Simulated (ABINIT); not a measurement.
Rb2NaYF6 (Fm-3m), treated twice.

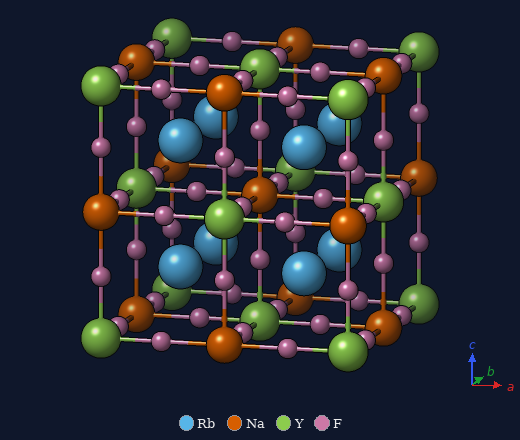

The structure (rubidium blue, sodium orange, yttrium green, fluorine pink). Some periodic images of atoms are drawn too.

```xyz
10
Lattice="0.0000 4.4475 4.4475 4.4475 0.0000 4.4475 4.4475 4.4475 0.0000" Properties=species:S:1:pos:R:3 pbc="T T T"
Rb    2.2237    2.2237    2.2237
Rb    6.6712    6.6712    6.6712
Na    4.4475    4.4475    4.4475
Y     0.0000    0.0000    0.0000
F     2.1704    4.4475    4.4475
F     4.4475    2.1704    4.4475
F     6.7246    4.4475    4.4475
F     4.4475    6.7246    4.4475
F     4.4475    4.4475    2.1704
F     4.4475    4.4475    6.7246
```

The cell and positions come from the Crystallography Open Database and are kept as given unless a step says otherwise.

The first (ABINIT, G0W0 on PBEsol, norm-conserving files, 2×2×2 mesh, 254 bands, screening to 130.6 eV, Godby-Needs plasmon pole) moved the gap on the mesh from 6.52 eV to 9.82 eV.

What gap does the second give (ABINIT, evGW on PBEsol, norm-conserving files, 2×2×2 mesh, 254 bands, screening to 130.6 eV, Godby-Needs plasmon pole, carried to self-consistency)?

11.17 eV, that is +1.35 eV from the first. Updating W too weakens the screening and widens the gap further.

The 2×2×2 mesh is coarse for this cell, which bears on the long-range parts of exchange and screening.

In the updated screening the q = 0 part is built from Kohn-Sham bands under a rigid shift, the other q from the quasiparticle levels.

Measured cost of this study's runs, whether or not they are used above (ABINIT, PBEsol, Rb2NaYF6, 10 atoms, cutoff 38 Ha), on shared hosts:

| run | k-mesh | bands | screening cutoff | frequencies | hardware | runs | wall time |
| --- | --- | --- | --- | --- | --- | --- | --- |
| SCF | 4×4×4 | – | – | – | 4 MPI ranks of Arm Neoverse V1 | 1 | 98 s |
| states at fixed density | 2×2×2 | 278 | – | – | 3 MPI ranks of Arm Neoverse V1 | 1 | 4.5 min |
| screening | 2×2×2 | 254 | 4.8 Ha | plasmon pole | 4 MPI ranks of Arm Neoverse V1 | 1 | 2.5 min |
| G0W0 self-energy | 2×2×2 | 254 | 4.8 Ha | plasmon pole | 4 MPI ranks of Arm Neoverse V1 | 1 | 31 s |
| screening, one cycle | 2×2×2 | 254 | 4.8 Ha | plasmon pole | 4 MPI ranks of Arm Neoverse V1 | 6 | 42 s to 1.9 min each |
| evGW self-energy, one cycle | 2×2×2 | 254 | 4.8 Ha | plasmon pole | 4 MPI ranks of Arm Neoverse V1 | 3 | 7.9 to 8 min each |

Each time is that of one step. Some steps read the files of earlier runs, which need not all be listed here.

[Paths, hosts, dates, memory and timing lines, banners, echoed tables and standing remarks are left out of the program output.]

[Logs are printed without paths, hosts, clocks, repeated set-up lines and the standing remarks that a program may print on its own settings, such as how far it seeks lower states.]

[Runs of the session that timed out or met a known fault of the program may be left out.]

[Hosts, paths, dates, database ids (printed as entryN), source tags and the programs' standing remarks are cut or masked in the printed files.]

[G0W0 gaps are taken among the corrected bands and points alone; a level outside them can change the order at an edge.]

[Where the unnamed code stands beside ABINIT at settings called matched, ABINIT's density can come from a denser mesh and the files from another edition; pairs whose starting gaps differed by over 0.03 eV were left out, so agreement reads better than it is.]
